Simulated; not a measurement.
# How the atoms sit in LaAu

LaAu (space group Cmcm, No. 63), with a = 4.002 Å, b = 11.527 Å and c = 4.810 Å. The picture shows the structure after relaxing cell and atoms with r²SCAN.

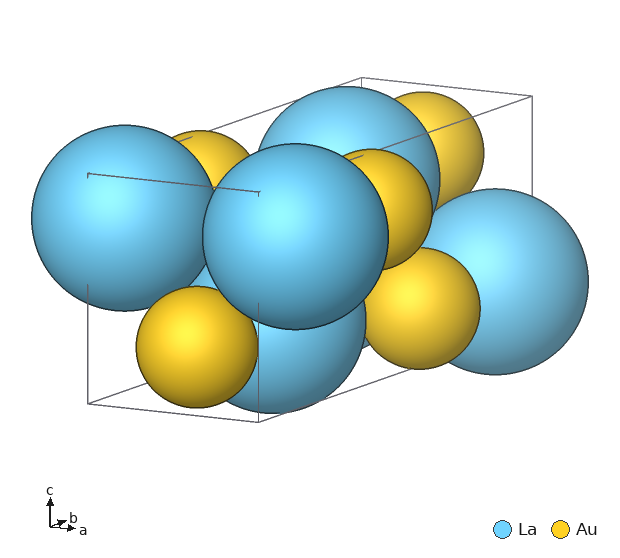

Balls are drawn so that nearest neighbours touch.

Each La has eight La and seven Au neighbours, seven at 3.18–3.25 Å and eight at 3.93–4.10 Å. Each Au has seven La neighbours, 3.18–3.25 Å away.

The conventional cell holds 4 formula units in 221.9 Å³, which makes a density of 10.06 g/cm³. The structure is taken as given: this run doesn't tell whether it is the form that the compound takes at room conditions.

Cost of the run (cell relaxation, r2SCAN, LaAu, 4 atoms, k-mesh 10×10×8, cutoff 500 eV): 4.6 min of wall time on 1 thread of Arm Neoverse V2, shared host.
